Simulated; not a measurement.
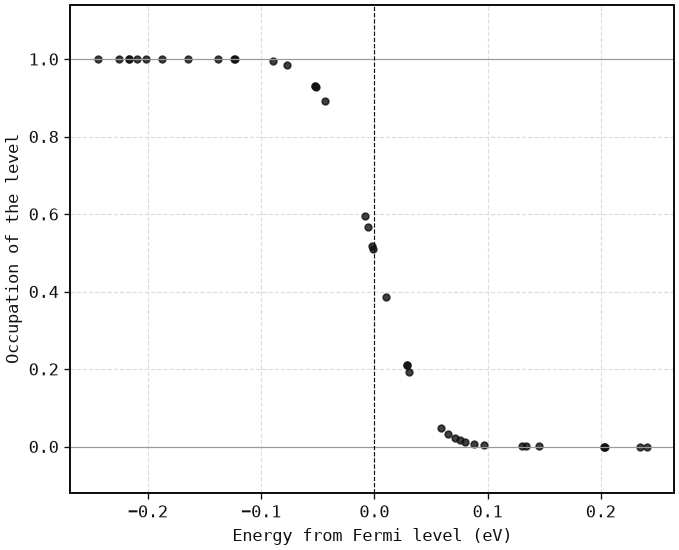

Occupations of the one-electron levels of the k mesh against their energy, from a run on Se, space group Fd-3m, 2 atoms in the cell, with the program.

Name the smearing function and its width.

Gaussian smearing with a width of 0.05 eV. The occupations stay between 0 and 1 and die off fast, as an error function; the slope at the Fermi level is 1/(√π × width).

The run behind this (2 atoms in its input) needed 6.5 s (wall time) on one thread of Arm Neoverse V1. The host was shared, so the time is rough. The program was a development build.
